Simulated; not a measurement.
# How the atoms of Ca₃GeO vibrate

Ca₃GeO in the cubic space group Pm3̄m, with a = 4.670 Å. The arrows show how the atoms move in two of the vibrations at the zone centre; half a period later all arrows turn round. Modes computed with PBEsol by linear response (a plane-wave cutoff of 420 eV and 8 × 8 × 8 k-points), at the computed lattice constants.

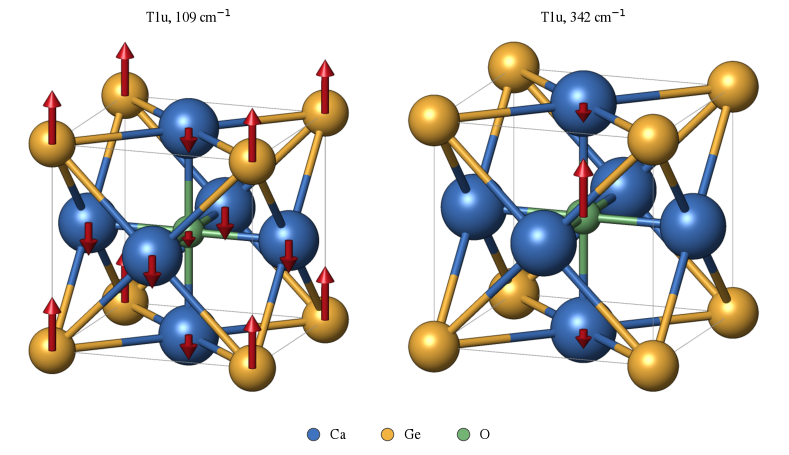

- The T1u mode at 109 cm⁻¹ is threefold, so the motion can also point elsewhere; in it Ge has 64 % of the kinetic energy.
- The T1u mode at 342 cm⁻¹ is threefold, so the motion can also point elsewhere; in it O has 79 % of the kinetic energy.

Away from the zone centre this structure has imaginary frequencies with PBEsol, so it isn't stable at this level.

Measured cost: 33 s on 4 threads of Intel Xeon Platinum 8488C (Sapphire Rapids), shared host (DFPT phonons, PBEsol, Ca3GeO, 5 atoms, k-mesh 8×8×8, cutoff 420 eV).
